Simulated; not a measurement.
**Single-point calculation, with input and output: Si**

The run: single-point calculation of Si (P2₁2₁2₁, 4 atoms in the cell). Method and program: DFT PBE, scalar-relativistic, plane waves, PAW, PAW set soft_1, no spin polarisation.

The structure derives from an entry of the Crystallography Open Database. Figures and captions count atoms from 1; the log counts them from 0 in places.

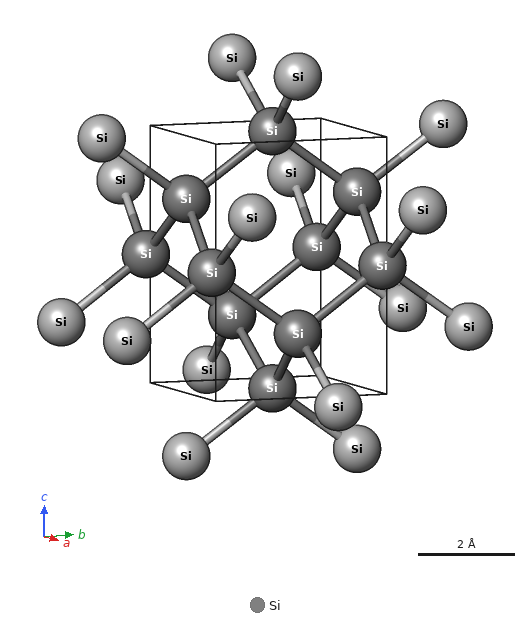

*The input geometry (ball-and-stick view of the cell of the calculation, seen slightly off an axis; neighbours outside the cell are drawn fainter).*

Near neighbours in the crystal (not all of them lie inside the picture): Si has 4 Si at 2.35 Å.

## The input
```yaml
crystal:
  lattice:
    - [0.0, -2.7120622449, -2.7120622449]
    - [0.0, 2.7120622449, -2.7120622449]
    - [5.4241244898, 0.0, 0.0]
  atoms:
    - { symbol: Si, position: [0.5059494685, 0.521908338, 0.0] }
    - { symbol: Si, position: [-0.0059494685, -0.021908338, 0.5] }
    - { symbol: Si, position: [1.0059494685, 0.478091662, 0.25] }
    - { symbol: Si, position: [0.4940505315, 0.021908338, 0.75] }
basis:
  ecutwfc: 420
kpoints:
  mp_grid: { grid: [8, 8, 6] }
hamiltonian:
  xc: pbe
  pseudopotentials: { kind: paw, paw: { folder: soft_1 } }
scf:
  occupations: { method: gaussian, width: 0.05 }
output:
  forces: true
  stress: true
  eigenvalues: true
  write_density: true
  write_potential: true
  elf: true
  volumetric_format: npy
```

Run as:
```bash
dft run input.yaml --threads 1 --pin off --max-ram 2048MiB --backend cpu --events-out ev --progress --plain --runs-dir out
```

## Log
```
Engine: dft, aarch64-unknown-linux-gnu
Pseudopotentials: kind: paw
Pseudopotential: Si, paw, valence charge 4, recommended cutoff 420 eV (normal), [file]
Functional definition: PBE
  parameter kappa = 0.804
  parameter beta = 0.06672455060314922
  exchange = pbe_x(kappa = kappa, mu = beta*pi^2/3)
  correlation = pbe_c(beta = beta)
Crystal: 4 atoms, lattice volume = 79.792 Å³
Basis set: ecut = 420 eV, 1539 PW (Γ), exchange–correlation on 54×54×80 points (8 copies of the dense FFT grid, shifted against one another)
Bands: 12, of which v1, the nominal top of the filled ones, is band 8 counted from 1 (7 counted from 0)
Symmetry: 4 space group operations
Space group: P212121 (ITA 19), of the structure as read, at distance tolerance 4.3e-5 Å
k-points: 100 of 384 (time reversal used)
Non-local potential: Si, projectors of the file, l = 0: 2, l = 1: 2, l = 2: 1
PAW form: soft (Blöchl's): semilocal exchange-correlation on the pseudo side does not see the compensation charge
PAW one-centre angular grid: Si, 110 points (default); XC on 64 Gauss nodes
Initial density: superposition of atomic densities (chi_scale 0.1, normalization cell)
Initial wavefunctions: pseudopotential atomic-orbital guess
Functional: x = pbe(κ = 0.804, μ = 0.2195149727645171), c = pbe(β = 0.06672455060314922)
SCF iter   1: F=—  HF=-2543.558812 eV  |F-HF|=—  |Δ(HF+E_count)|=         —  Δρ=4.63e-2  dr2=1.56e0  ethr=3.10e-3  ⟨swp⟩=7.3  Hψ=9584  notcnv=0
preconditioner: auto → none  [insulator: Δε(μ)=0.852 eV  Ē_g=8.052 eV  σ=0.050 eV  W_gap=1.00  n_scr=14 (ndim 8)  ℏωp=16.6 eV  f_vac=0.000  D(μ)=0.00/eV (n_scr^D=0)  ε∞_Penn≈5.3]
SCF iter   2: F=—  HF=-2543.243814 eV  |F-HF|=—  |Δ(HF+E_count)|=   3.15e-1  Δρ=2.05e-2  dr2=2.63e-1  ethr=3.10e-3  ⟨swp⟩=3.0  Hψ=3157  notcnv=0
SCF iter   3: F=—  HF=-2543.198743 eV  |F-HF|=—  |Δ(HF+E_count)|=   4.51e-2  Δρ=1.59e-3  dr2=1.28e-3  ethr=1.64e-3  ⟨swp⟩=2.0  Hψ=1540  notcnv=0
SCF iter   4: F=—  HF=-2543.199411 eV  |F-HF|=—  |Δ(HF+E_count)|=   6.68e-4  Δρ=2.30e-4  dr2=2.47e-5  ethr=8.02e-6  ⟨swp⟩=2.2  Hψ=2159  notcnv=0
SCF iter   5: F=—  HF=-2543.199460 eV  |F-HF|=—  |Δ(HF+E_count)|=   4.92e-5  Δρ=2.85e-5  dr2=7.74e-7  ethr=1.54e-7  ⟨swp⟩=2.3  Hψ=1931  notcnv=0
SCF iter   6: F=-2543.199461 eV  HF=-2543.199461 eV  |F-HF|=1.53e-9  |Δ(HF+E_count)|=   1.62e-7  Δρ=5.33e-6  dr2=2.56e-8  ethr=6.25e-10  ⟨swp⟩=11.0  Hψ=10041  notcnv=0
SCF 1 converged in 6 iterations: F = -2543.199461 eV  dr2 = 2.56e-8
  greatest PAW one-centre occupation: 0.625 electrons in one spin orbital (limit 2), on the Si atom at site 3 (counted from 0), in its partial waves of l = 0
```

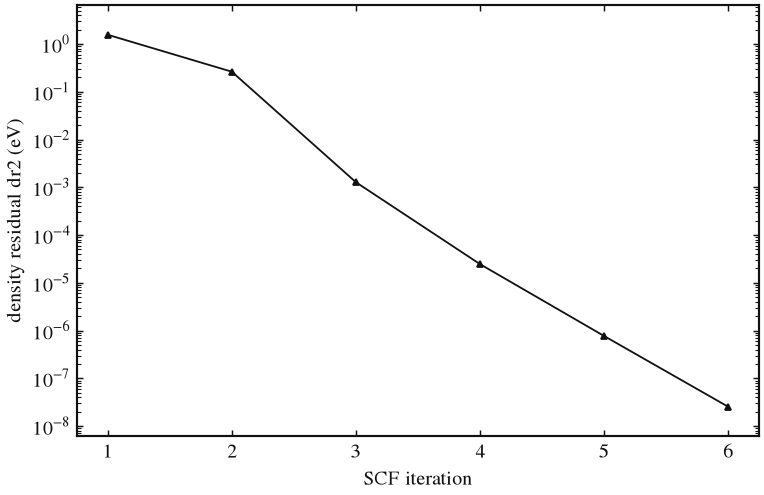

*Convergence of the self-consistent field: density residual dr2 against the SCF iteration.*

The residual falls at every step.

```
SCF converged after 6 iterations
Free energy (F): -2543.199461 eV
Harris-Foulkes:  -2543.199461 eV  (|F-HF|=1.53e-9)
Internal energy: -2543.199461 eV  (E = F + TS)
E sigma→0 (E₀):  -2543.199461 eV
Fermi energy:    6.564151 eV
--- Per-component energies (eV) ---
  E_band       = 19.066339
  E_kinetic    = 162.682799
  E_local      = -96.547761  (includes V_loc(G=0)·N_el)
  E_nonlocal   = 91.260888
  E_hartree    = 29.478355
  E_xc         = -225.742121
  E_vxc        = -190.875121  (∫ρ·V_xc dr)
  E_paw        = -2046.330974  (= ΣΔE_a)
  E_vpaw       = -6.409885  (= ΣTr[D̂ρ^β])
  E_aug_tail   = 0.000152  (compensation charges beyond the density's cutoff)
  E_ewald      = -458.000798
  E_smearing   = -0.000000  (= −TS)
  E_closure    = 0.000000  (closes the sum)
  Σ components = -2543.199461   (vs F -2543.199461, Δ=0.00e0)
--- Forces (eV/Å), atoms counted from 1 ---
  atom   1  Si     0.06156254    -0.09270448     0.15504734
  atom   2  Si     0.06156254     0.09270448    -0.15504734
  atom   3  Si    -0.06156254     0.15504734    -0.09270448
  atom   4  Si    -0.06156254    -0.15504734     0.09270448
  max |Σ_I F_I| component: 2.78e-17 eV/Å
--- Stress (GPa, compression-positive) ---
        2.001514      -0.000000       0.000000
       -0.000000       2.080283      -0.135778
        0.000000      -0.135778       2.080283
  P = ⅓ Tr σ = 2.0540 GPa (20.540 kbar)
--- Band table (eV; the first three rows and the last of 100) ---
  k-point 0: bands = ["-5.7235", "-1.5753", "-1.5501", "3.4025", "3.4208", "6.1093", "6.2789", "6.2858", "6.9715", "7.1020", "8.8196", "8.8351"]
  k-point 1: bands = ["-5.6016", "-2.7784", "-0.2024", "3.5121", "3.5305", "5.5818", "5.7558", "5.8550", "6.8866", "7.4080", "8.5549", "9.4071"]
  k-point 2: bands = ["-5.2377", "-3.8120", "1.2538", "3.8355", "3.8560", "4.2361", "5.0460", "5.0858", "6.9984", "7.9629", "8.1969", "10.5055"]
  k-point 99: bands = ["-1.3964", "-1.3964", "-1.3964", "-1.3964", "2.3936", "2.3936", "2.3936", "2.3936", "10.4927", "10.4927", "10.4927", "10.4927"]
```

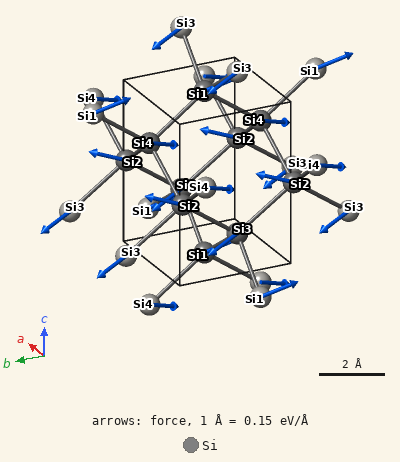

*Forces on the atoms as blue arrows (ball-and-stick view of the cell of the calculation, seen at an oblique angle; neighbours outside the cell are drawn fainter; atoms are numbered from 1 in the order of the input).*

The largest act on all 4 Si atoms (0.19 eV/Å). The geometry is not a stationary point of this energy.

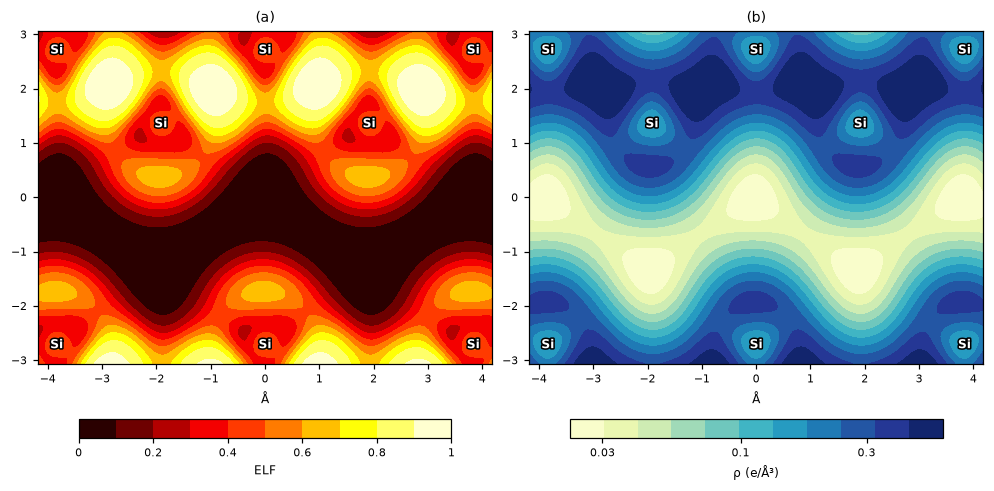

*(a) ELF; (b) valence charge density (pseudo) on the (100) plane of the conventional cell.*

The section cuts through Si sites. Away from the nuclei the density in this plane falls to 0.02 e/Å³ at its lowest. The fields are those of the smooth PAW valence density.

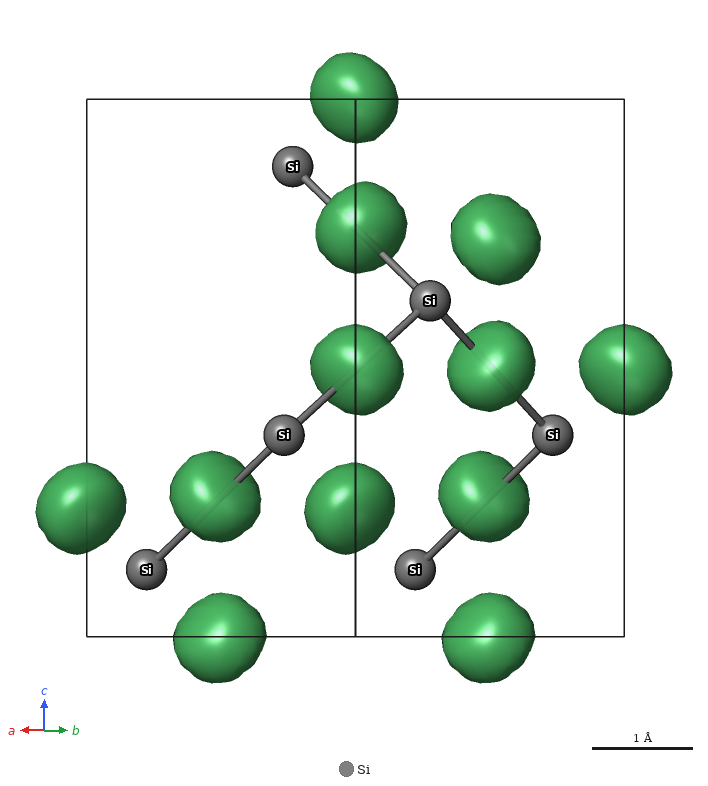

*Isosurface of the ELF at 0.9 (green), seen along [110]. Only the valence region is drawn (cores and ρ < 0.01 e/Å³ removed). Sticks mark near contacts. The outline is the cell set on symmetry axes.*

Along the contacts the grid gives the following. Si–Si (2.35 Å): the ELF peaks at about 0.95 between the atoms, which marks localised, shared-pair bonding.

## Summary

```csv
quantity,value
outcome,converged
space group (tolerance 0.01 Å),P2₁2₁2₁ (19)
electrons treated,16
free energy,−2543.1995 eV
Fermi energy,6.564 eV
gap on the k-point mesh,0.56 eV
pressure,2.05 GPa
largest force (length of the vector),0.191 eV/Å
hardware,"1 thread of Arm Neoverse N1, 98 GiB of memory available, shared host"
wall time,25 s
peak memory,0.38 GiB
```
